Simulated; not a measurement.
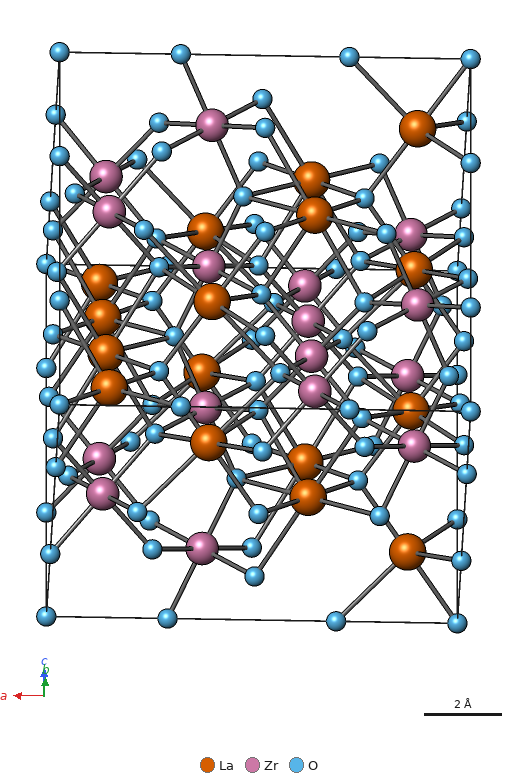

Figure 1. The starting structure (ball-and-stick view of the cell 4 times as large as that of the calculation, set on its symmetry axes, seen at an oblique angle).

# Geometry relaxation of La$_{2}$Zr$_{2}$O$_{7}$ (part 1 of 3)

- system: La$_{2}$Zr$_{2}$O$_{7}$ (Fd-3m, 22 atoms in the cell)
- method: DFT, PBE, plane-wave PAW, default files, scalar-relativistic, no spin polarisation

The structure derives from an entry of the Crystallography Open Database. It belongs to a series of runs on one base structure; here: ions relaxed at fixed cell.

## The input
```yaml
crystal:
  lattice:
    - [0.0, 5.393, 5.393]
    - [5.393, 0.0, 5.393]
    - [5.393, 5.393, 0.0]
  atoms:
    - { symbol: La, position: [0.125, 0.125, 0.125] }
    - { symbol: La, position: [0.625, 0.125, 0.125] }
    - { symbol: La, position: [0.125, 0.125, 0.625] }
    - { symbol: La, position: [0.125, 0.625, 0.125] }
    - { symbol: Zr, position: [0.625, 0.625, 0.625] }
    - { symbol: Zr, position: [0.125, 0.625, 0.625] }
    - { symbol: Zr, position: [0.625, 0.625, 0.125] }
    - { symbol: Zr, position: [0.625, 0.125, 0.625] }
    - { symbol: O, position: [0.705, 0.295, 0.295] }
    - { symbol: O, position: [0.545, 0.955, 0.545] }
    - { symbol: O, position: [0.295, 0.705, 0.705] }
    - { symbol: O, position: [0.955, 0.545, 0.955] }
    - { symbol: O, position: [0.295, 0.705, 0.295] }
    - { symbol: O, position: [0.545, 0.545, 0.955] }
    - { symbol: O, position: [0.705, 0.295, 0.705] }
    - { symbol: O, position: [0.955, 0.955, 0.545] }
    - { symbol: O, position: [0.545, 0.955, 0.955] }
    - { symbol: O, position: [0.295, 0.295, 0.705] }
    - { symbol: O, position: [0.955, 0.545, 0.545] }
    - { symbol: O, position: [0.705, 0.705, 0.295] }
    - { symbol: O, position: [0.0, 0.0, 0.0] }
    - { symbol: O, position: [0.25, 0.25, 0.25] }
kpoints:
  mp_grid: { grid: [4, 4, 4] }
scf:
  occupations: { method: fermi_dirac, width: 0.01 }
hamiltonian:
  xc: pbe
  pseudopotentials: { kind: paw }
output:
  forces: true
  stress: true
  populations: true
  efg:
    quadrupole_moments_barn: { La: 0.206, Zr: -0.176, O: -0.02558 }
    contact_densities: true
  write_density: true
  write_potential: true
  elf: true
  volumetric_format: npy
relax:
  f_tol: 0.02
  max_steps: 60
```

Run as:
```bash
dft run input.yaml --threads 4 --pin off --max-ram 8192MiB --backend cpu --events-out ev --progress --plain --runs-dir out
```

## Log
```
Warning: output.stress: scf.convergence.dr2_threshold = 1e-7 eV (the SCF's general default) is looser than the 2.2e-9 eV advised for a printed stress (1e-10 eV for each atom of the cell: 22). What an SCF threshold leaves in a stress goes as its square root, and in the free energy as the threshold itself, and one threshold admits the most on a small cell: of the crystals measured, under no hybrid functional and no lock of the moments, on runs that ended without the residual-converged pass, on stresses that held no estimate of that error, the worst erred by over 100 MPa in a component at 1e-7 eV an atom and by under 5 at 1e-10. Every solve of this run answers to scf.convergence.dr2_threshold, and the tensor of one is reported: a single SCF on the reported geometry and on this run's grids (its basis.xc_grid and basis.ecutrho_ratio typed), with scf.convergence.dr2_threshold at 2.2e-9 eV or tighter, prints it and tightens no other solve. Else set scf.convergence.dr2_threshold to 2.2e-9 eV or tighter. The threshold is an SCF's pass mark: one that does not reach it within its budget of iterations ends unconverged, or closes short of it on a stop that the run arms, and scf.convergence.dr2_threshold's page says what that costs each kind of run
La: projections on atomic orbitals take those of the free atom [Kr 4d10] 4f0 5s2 5p6 5d1 6s2, of charge +0.00 (hamiltonian.pseudopotentials.projection_atoms); the dataset's partial waves leave at most 1.9e-5 of an orbital's norm unspanned inside its sphere
Zr, La: output.efg is read without spin–orbit coupling, which moves field gradients at and beside such atoms by some per cent and up to a factor of two; PAW files take it under magnetization.noncollinear and magnetization.spin_orbit
Engine: dft, aarch64-unknown-linux-gnu
Pseudopotentials: kind: paw
Pseudopotential: La, paw, valence charge 11, recommended cutoff 420 eV (normal), La.paw
Pseudopotential: Zr, paw, valence charge 12, recommended cutoff 420 eV (normal), Zr.paw
Pseudopotential: O, paw, valence charge 6, recommended cutoff 420 eV (normal), O.paw
Functional definition: PBE
  parameter kappa = 0.804
  parameter beta = 0.06672455060314922
  exchange = pbe_x(kappa = kappa, mu = beta*pi^2/3)
  correlation = pbe_c(beta = beta)
Crystal: 22 atoms, lattice volume = 313.705 Å³
Basis set: ecut = 420 eV, 6183 PW (Γ), exchange–correlation on 108×108×108 points (8 copies of the dense FFT grid, shifted against one another)
Bands: 110, of which v1, the nominal top of the filled ones, is band 88 counted from 1 (87 counted from 0)
Symmetry: 48 space group operations
Space group: Fd-3m (ITA 227), of the structure as read, at distance tolerance 6.8e-5 Å
k-points: 8 of 64
Non-local potential: La, projectors of the file, l = 0: 3, l = 1: 2, l = 2: 2, l = 3: 3
Non-local potential: Zr, projectors of the file, l = 0: 3, l = 1: 2, l = 2: 2, l = 3: 2
Non-local potential: O, projectors of the file, l = 0: 2, l = 1: 2, l = 2: 1
PAW form: soft (Blöchl's): semilocal exchange-correlation on the pseudo side does not see the compensation charge
PAW one-centre angular grid: La, 590 points (default); XC on 64 Gauss nodes
PAW one-centre angular grid: Zr, 590 points (default); XC on 64 Gauss nodes
PAW one-centre angular grid: O, 110 points (default); XC on 64 Gauss nodes
Initial density: superposition of atomic densities (neutral atoms: chi_scale 0, normalization atom), corrected by the library's trained network
Initial wavefunctions: pseudopotential atomic-orbital guess
Functional: x = pbe(κ = 0.804, μ = 0.2195149727645171), c = pbe(β = 0.06672455060314922)
SCF iter   1: F=—  HF=-49722.041215 eV  |F-HF|=—  |Δ(HF+E_count)|=         —  Δρ=2.65e-3  dr2=5.66e-2  ethr=1.77e-3  ⟨swp⟩=5.5  Hψ=3360  notcnv=0
preconditioner: auto → Resta (q_TF=auto, 2.478 Å⁻¹)  ε∞=4.4  [insulator: Δε(μ)=4.234 eV  Ē_g=14.466 eV  σ=0.010 eV  W_gap=1.00  n_scr=64 (ndim 8)  ℏωp=26.5 eV  f_vac=0.026  D(μ)=0.00/eV (n_scr^D=0)  ε∞_Penn≈4.4]
SCF iter   2: F=—  HF=-49722.033118 eV  |F-HF|=—  |Δ(HF+E_count)|=   8.10e-3  Δρ=1.52e-3  dr2=1.45e-2  ethr=3.22e-5  ⟨swp⟩=3.2  Hψ=1752  notcnv=0  defer=131
SCF iter   3: F=—  HF=-49722.032041 eV  |F-HF|=—  |Δ(HF+E_count)|=   1.08e-3  Δρ=1.03e-3  dr2=4.28e-3  ethr=8.25e-6  ⟨swp⟩=4.4  Hψ=1437  notcnv=0  defer=131
SCF iter   4: F=—  HF=-49722.031121 eV  |F-HF|=—  |Δ(HF+E_count)|=   9.20e-4  Δρ=3.02e-4  dr2=3.07e-4  ethr=2.43e-6  ⟨swp⟩=2.6  Hψ=1478  notcnv=0  defer=131
SCF iter   5: F=—  HF=-49722.031157 eV  |F-HF|=—  |Δ(HF+E_count)|=   3.65e-5  Δρ=8.27e-5  dr2=2.06e-5  ethr=1.74e-7  ⟨swp⟩=2.0  Hψ=1418  notcnv=0  defer=131
SCF iter   6: F=—  HF=-49722.031166 eV  |F-HF|=—  |Δ(HF+E_count)|=   8.77e-6  Δρ=7.76e-5  dr2=1.53e-5  ethr=5.68e-9  ⟨swp⟩=9.9  Hψ=7476  notcnv=0
SCF iter   7: F=-49722.031164 eV  HF=-49722.031164 eV  |F-HF|=1.42e-7  |Δ(HF+E_count)|=   2.43e-6  Δρ=9.93e-6  dr2=3.56e-7  ethr=5.68e-9  ⟨swp⟩=7.5  Hψ=6387  notcnv=0
SCF 1 converged in 7 iterations: F = -49722.031164 eV  dr2 = 3.56e-7
  greatest PAW one-centre occupation: 0.995 electrons in one spin orbital (limit 2), on the Zr atom at site 5 (counted from 0), in its partial waves of l = 0
relax step   1: F+E_penalty+E_count = -49722.03116388 eV  Δ(F+E_penalty+E_count) = +0.000e0 eV  max|allowed force component| = 3.480e-1 eV/Å  Δτ_max = 0.0000 Å  (7 SCF iters, dr2 threshold 1.00e-5 eV, accepted)
Initial density: handed on by an earlier stage of this run
Initial wavefunctions: those handed on with the density
iter 1 solved again at ethr=2.87e-5 eV; its pass at ethr=3.10e-3 eV (dr2=5.06e-2 eV) is discarded
SCF iter   1: F=—  HF=-49722.081547 eV  |F-HF|=—  |Δ(HF+E_count)|=         —  Δρ=2.97e-3  dr2=4.96e-2  ethr=2.87e-5  ⟨swp⟩=3.1  Hψ=2671  notcnv=0  defer=126
preconditioner: auto → Resta (q_TF=auto, 2.478 Å⁻¹)  ε∞=4.4  [insulator: Δε(μ)=3.875 eV  Ē_g=14.418 eV  σ=0.010 eV  W_gap=1.00  n_scr=64 (ndim 8)  ℏωp=26.5 eV  f_vac=0.023  D(μ)=0.00/eV (n_scr^D=0)  ε∞_Penn≈4.4]
SCF iter   2: F=—  HF=-49722.071870 eV  |F-HF|=—  |Δ(HF+E_count)|=   9.68e-3  Δρ=1.50e-3  dr2=1.07e-2  ethr=2.82e-5  ⟨swp⟩=4.8  Hψ=1220  notcnv=0  defer=126
SCF iter   3: F=—  HF=-49722.069778 eV  |F-HF|=—  |Δ(HF+E_count)|=   2.09e-3  Δρ=4.22e-4  dr2=5.02e-4  ethr=6.08e-6  ⟨swp⟩=5.0  Hψ=1255  notcnv=0  defer=127
SCF iter   4: F=—  HF=-49722.069529 eV  |F-HF|=—  |Δ(HF+E_count)|=   2.49e-4  Δρ=2.16e-4  dr2=1.15e-4  ethr=2.85e-7  ⟨swp⟩=3.1  Hψ=1477  notcnv=0  defer=121
SCF iter   5: F=—  HF=-49722.069509 eV  |F-HF|=—  |Δ(HF+E_count)|=   1.98e-5  Δρ=5.87e-5  dr2=1.09e-5  ethr=6.53e-8  ⟨swp⟩=2.0  Hψ=1092  notcnv=0  defer=121
SCF iter   6: F=-49722.069508 eV  HF=-49722.069509 eV  |F-HF|=1.00e-6  |Δ(HF+E_count)|=   1.14e-7  Δρ=2.11e-5  dr2=1.39e-6  ethr=4.30e-9  ⟨swp⟩=9.4  Hψ=7226  notcnv=0
SCF 2 converged in 6 iterations: F = -49722.069508 eV  dr2 = 1.39e-6
  greatest PAW one-centre occupation: 0.995 electrons in one spin orbital (limit 2), on the Zr atom at site 7 (counted from 0), in its partial waves of l = 0
relax step   2: F+E_penalty+E_count = -49722.06950830 eV  Δ(F+E_penalty+E_count) = -3.834e-2 eV  max|allowed force component| = 1.912e-1 eV/Å  Δτ_max = 0.0407 Å  (6 SCF iters, dr2 threshold 7.57e-6 eV, accepted)
SCF iter   1: F=—  HF=-49722.087727 eV  |F-HF|=—  |Δ(HF+E_count)|=         —  Δρ=1.07e-3  dr2=6.23e-3  ethr=3.57e-5  ⟨swp⟩=4.0  Hψ=1720  notcnv=0  defer=128
preconditioner: auto → Resta (q_TF=auto, 2.478 Å⁻¹)  ε∞=4.4  [insulator: Δε(μ)=3.969 eV  Ē_g=14.476 eV  σ=0.010 eV  W_gap=1.00  n_scr=64 (ndim 8)  ℏωp=26.5 eV  f_vac=0.023  D(μ)=0.00/eV (n_scr^D=0)  ε∞_Penn≈4.4]
SCF iter   2: F=—  HF=-49722.086513 eV  |F-HF|=—  |Δ(HF+E_count)|=   1.21e-3  Δρ=5.36e-4  dr2=1.33e-3  ethr=3.54e-6  ⟨swp⟩=3.0  Hψ=1410  notcnv=0  defer=128
SCF iter   3: F=—  HF=-49722.086083 eV  |F-HF|=—  |Δ(HF+E_count)|=   4.30e-4  Δρ=1.70e-4  dr2=8.09e-5  ethr=7.55e-7  ⟨swp⟩=3.1  Hψ=1159  notcnv=0  defer=128
SCF iter   4: F=—  HF=-49722.086069 eV  |F-HF|=—  |Δ(HF+E_count)|=   1.39e-5  Δρ=7.21e-5  dr2=1.30e-5  ethr=4.60e-8  ⟨swp⟩=2.0  Hψ=1366  notcnv=0  defer=128
SCF iter   5: F=-49722.086067 eV  HF=-49722.086067 eV  |F-HF|=1.70e-7  |Δ(HF+E_count)|=   2.18e-6  Δρ=1.68e-5  dr2=9.74e-7  ethr=1.30e-9  ⟨swp⟩=9.1  Hψ=7308  notcnv=0
SCF 3 converged in 5 iterations: F = -49722.086067 eV  dr2 = 9.74e-7
relax step   3: F+E_penalty+E_count = -49722.08606712 eV  Δ(F+E_penalty+E_count) = -1.656e-2 eV  max|allowed force component| = 5.722e-4 eV/Å  Δτ_max = 0.0145 Å  (5 SCF iters, dr2 threshold 2.28e-6 eV, accepted)
iter 1 solved again at ethr=5.53e-10 eV; its pass at ethr=3.10e-3 eV (dr2=9.74e-7 eV) is discarded
SCF iter   1: F=—  HF=-49722.086062 eV  |F-HF|=—  |Δ(HF+E_count)|=         —  Δρ=1.68e-5  dr2=9.74e-7  ethr=5.53e-10  ⟨swp⟩=1.0  Hψ=2096  notcnv=0  defer=128
preconditioner: auto → Resta (q_TF=auto, 2.478 Å⁻¹)  ε∞=4.4  [insulator: Δε(μ)=3.980 eV  Ē_g=14.451 eV  σ=0.010 eV  W_gap=1.00  n_scr=64 (ndim 8)  ℏωp=26.5 eV  f_vac=0.023  D(μ)=0.00/eV (n_scr^D=0)  ε∞_Penn≈4.4]
SCF iter   2: F=—  HF=-49722.086067 eV  |F-HF|=—  |Δ(HF+E_count)|=   5.79e-6  Δρ=9.07e-6  dr2=4.03e-7  ethr=5.53e-10  ⟨swp⟩=2.1  Hψ=975  notcnv=0  defer=128
SCF iter   3: F=—  HF=-49722.086067 eV  |F-HF|=—  |Δ(HF+E_count)|=   7.80e-8  Δρ=8.21e-6  dr2=1.87e-7  ethr=2.29e-10  ⟨swp⟩=2.0  Hψ=1085  notcnv=0  defer=128
SCF iter   4: F=-49722.086067 eV  HF=-49722.086067 eV  |F-HF|=2.42e-9  |Δ(HF+E_count)|=   1.50e-8  Δρ=9.08e-7  dr2=1.36e-9  ethr=5.68e-11  ⟨swp⟩=7.9  Hψ=5199  notcnv=0
SCF 4 converged in 4 iterations: F = -49722.086067 eV  dr2 = 1.36e-9
relax step   4: F+E_penalty+E_count = -49722.08606737 eV  Δ(F+E_penalty+E_count) = -2.498e-7 eV  max|allowed force component| = 6.848e-4 eV/Å  Δτ_max = 0.0000 Å  (4 SCF iters, accepted)
```

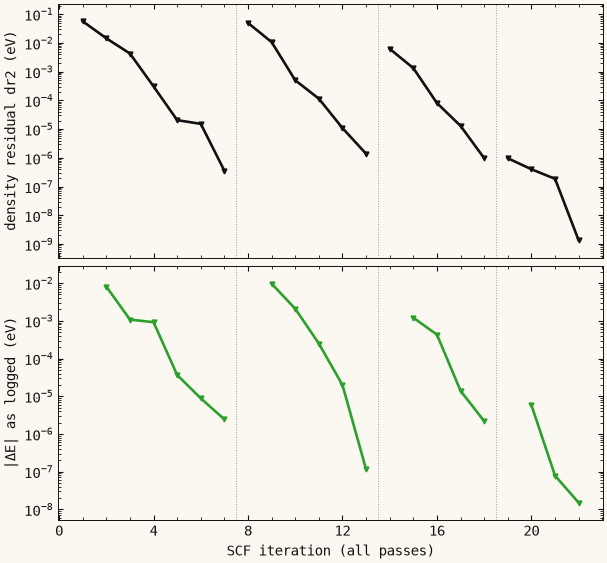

Figure 2. Convergence of the self-consistent field: density residual dr2 and size of the energy change against the SCF iteration. The dotted lines part the SCF passes of the relaxation: geometry steps, rejected trials and re-solves on a re-selected basis. The passes take 7, 6, 5 and 4 iterations.

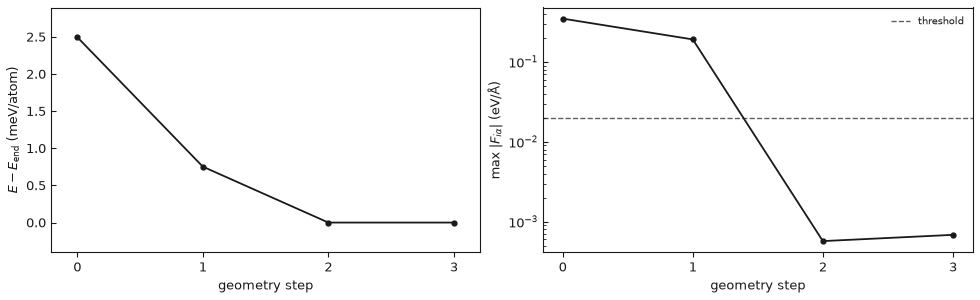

Figure 3. Progress of the relaxation, step by step (the first geometry is step 0 here and step 1 in the log).

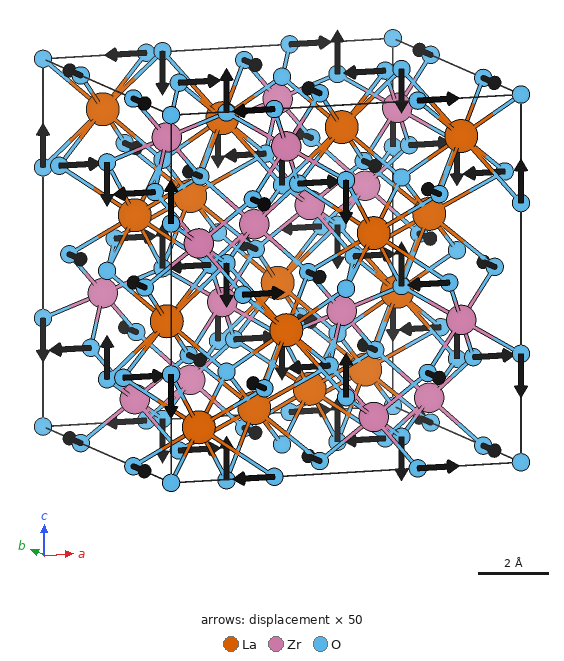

Figure 4. The starting structure with the displacements as black arrows, magnified 50 times (ball-and-stick view of the cell 4 times as large as that of the calculation, set on its symmetry axes, with bonded neighbours outside it, seen slightly off an axis). The energy falls by 2.5 meV per atom in 3 geometry steps. The largest force component goes from 0.35 to 0.00068 eV/Å. The largest moves, 0.026 Å, are those of 12 atoms (O9, O10, O11, O12 and others). Zr and La stay in place. The cell stays as it was. Among the contacts that change: La1–O12 2.645 → 2.627 Å, Zr5–O10 2.093 → 2.104 Å. The space group stays Fd-3m (No. 227). (Atoms are counted from 1 in the order of the input.)

```
NSCF: frozen V_eff on 8 k-points
the band table was solved once a step of the walk had ended and its energy, with any forces and stress, was formed, with the checks that follow a solve (4554 applications of the Hamiltonian). They found nothing against the state; the energy, forces and stress were not computed again (output.eigenvalues in the input reference)
SCF converged after 4 iterations
Free energy (F): -49722.086067 eV
Harris-Foulkes:  -49722.086067 eV  (|F-HF|=2.42e-9)
Internal energy: -49722.086067 eV  (E = F + TS)
E sigma→0 (E₀):  -49722.086067 eV
Fermi energy:    11.492361 eV
```

Time and hardware: the run behind this (22 atoms in its input) took 58 s of wall time on 4 threads of Arm Neoverse N1, with a peak memory of 1.3 GiB. The host was shared, and the program was a development build.
